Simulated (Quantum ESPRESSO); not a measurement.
# Phonon branches of W

Tungsten (W) in the cubic space group Im3̄m, a = 3.154 Å. Frequencies computed with PBEsol in Quantum ESPRESSO from force constants that density-functional perturbation theory gave on 4 × 4 × 4 wavevectors (a plane-wave cutoff of 1007 eV and 16 × 16 × 16 k-points), at the computed lattice constants. The density of states beside it is slightly smoothed.

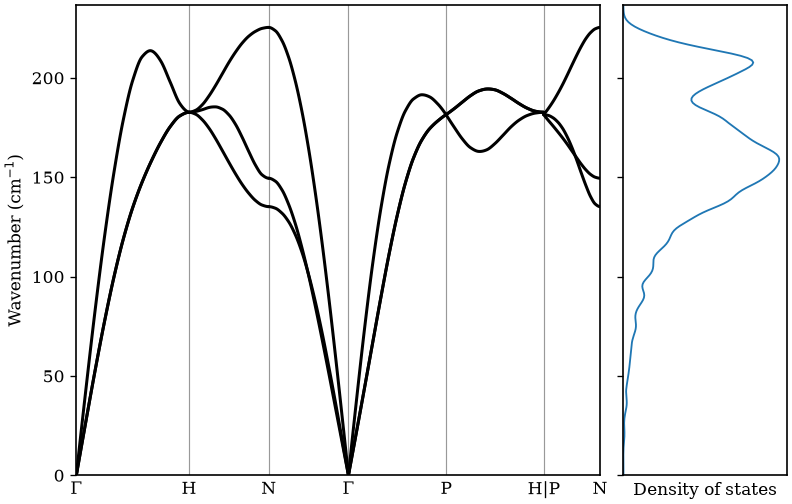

One atom in the primitive cell leaves just the three acoustic branches. The highest frequency on these lines is 225 cm⁻¹, at N. Half of the modes lie below 162 cm⁻¹. The slopes of the acoustic branches next to Γ give speeds of sound towards H of 3.0 km/s for the two transverse waves and 4.8 km/s for the longitudinal one. At 300 K the thermal energy kT corresponds to 209 cm⁻¹; the harmonic heat capacity then reaches 95 % of the classical 3R per mole of atoms.

```
point  frequencies (cm⁻¹)
    Γ            0.0 (3×)
    H            183 (3×)
    N       135, 150, 225
    P            182 (3×)
```

Wall times in the study that this comes from, which may hold more runs than are used here (PBEsol, W, 1 atom, k-mesh 16×16×16, cutoff 74 Ry, q-mesh 4×4×4), on shared hosts:

| program | run | hardware | wall time |
| --- | --- | --- | --- |
| Quantum ESPRESSO's ph.x | phonons by linear response | 4 MPI ranks of Arm Neoverse V2 | 41 min |
| Quantum ESPRESSO's matdyn.x | phonon dispersion | 1 thread of Arm Neoverse V2 | 0.45 s |

Each time is that of one step. Some steps read the files of earlier runs, which need not all be listed here.

[This study's Quantum ESPRESSO runs used version 7.5.]
